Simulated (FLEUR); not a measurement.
The system is DyClO, space group P4/nmm.

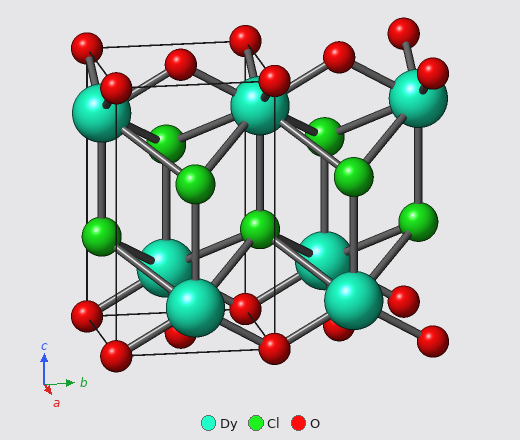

The structure (dysprosium teal, chlorine green, oxygen red). 1×2×1 cells are drawn. Some periodic images of atoms are drawn too.

It takes space group P4/nmm (No. 129, tetragonal). The conventional cell has a = 3.910 Å, b = 3.910 Å, c = 6.724 Å, α = 90.00°, β = 90.00°, γ = 90.00°. Nearest to Dy lie 4 O at 2.25 Å and 6 Cl at 3.09 to 3.62 Å and 4 Dy at 3.56 Å. Nearest to Cl lie 6 Dy at 3.09 to 3.62 Å and 4 O at 3.18 Å. Nearest to O lie 4 Dy at 2.25 Å. Farther neighbours and most contacts between anions are not listed.

```xyz
6
Lattice="3.9102 0.0000 0.0000 0.0000 3.9102 0.0000 0.0000 0.0000 6.7236" Properties=species:S:1:pos:R:3 pbc="T T T"
Dy    0.0000    1.9551    1.1219
Dy    1.9551    0.0000    5.6017
Cl    0.0000    1.9551    4.2209
Cl    1.9551    0.0000    2.5028
O     0.0000    0.0000    0.0000
O     1.9551    1.9551    0.0000
```

Level of theory: PBEsol with U = 6.7 eV, J = 0.7 eV on Dy f; all-electron FLAPW, Dirac cores, scalar-relativistic bands with spin-orbit coupling, in FLEUR MaX-R8.1. Run with kmax 4 1/bohr, gmax 12 1/bohr, muffin tin radii Dy: 2.65, Cl: 2.8, O: 1.5 bohr, lmax Dy: [10, 8], Cl: [10, 8], O: [6, 4], hist occupations, smearing width 0.03 eV, mixer Anderson, mixing 0.05, max iterations 130, stop 0.0001 me/bohr³, collinear spin, spin orbit on, 6×6×6 k-mesh, double counting FLL, axis [001], axis cartesian (0, 0, 1), seeded occupations f states of whole m, Hund's three rules, starting moments 5 -5 0 0 0 0 μB. Known weakness: open f shell state may not be lowest. The f shell was seeded by Hund's rules, so the run need not end in the lowest state; crystal-field states that mix several m can carry less. Only 2 starts were tried; other patterns of signs, canted and longer-period orders were not. Open f shells have many stationary orbital fillings, so the state need not be the lowest, and spin-only moments miss the orbital part.

Question: Predict the orbital moment in the sphere, along the spin axis.

Opposed moments of equal size cancel, so the cell has no net moment. Symmetry leaves 3 kinds of site among the 6 atoms, and equivalent atoms carry values of equal size. Of the orbital moment in the sphere, along the spin axis by atom, the largest in size is 4.94 μB, on Dy1.

Orbital moment in the sphere, along the spin axis by atom:

| atom | orbital moment in the sphere, along the spin axis (μB) |
| --- | --- |
| Dy1 | 4.94 |
| Dy2 | -4.94 |
| Cl3 | 0.00 |
| Cl4 | 0.00 |
| O5 | 0.00 |
| O6 | 0.00 |

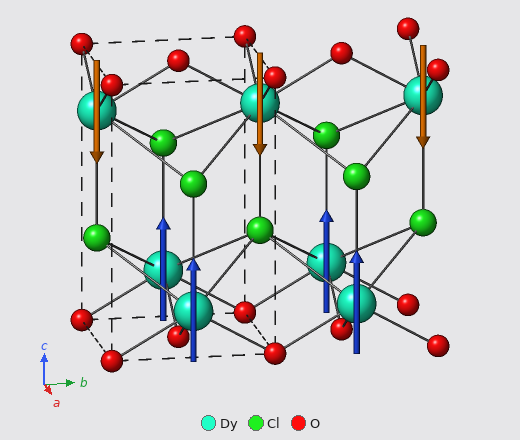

Orbital moment in the sphere, along the spin axis as arrows, the longest 4.94 μB. Up and down stand for the sign. Arrows give size and sign along the axis of quantisation, drawn up and down the page. The two directions have two colours. 1×2×1 cells are drawn.

Wall times in the study that this comes from, which may hold more runs than are used here (FLEUR, SCF, DyClO, 6 atoms, k-mesh 6×6×6), all on 4 MPI ranks of Intel Xeon Platinum 8488C (Sapphire Rapids), shared host:

| level | runs | wall time |
| --- | --- | --- |
| PBEsol+U, LAPW, spin-polarised | 2 | 99 s to 3.2 min each |
| PBEsol+U, LAPW, spin-orbit | 1 | 21 min |

[Logs and program files are shortened in this print: banners, set-up blocks, solver, clock and traceback lines can be left out without a mark of their own.]

[Logs are printed without paths, hosts, clocks, repeated set-up lines and the standing remarks that a program may print on its own settings, such as how far it seeks lower states.]

[Hosts, paths, dates, database ids (printed as entryN), source tags and the programs' standing remarks are cut or masked in the printed files.]

[Where a cell is said to come from a database of computed structures, the database is the Materials Project.]
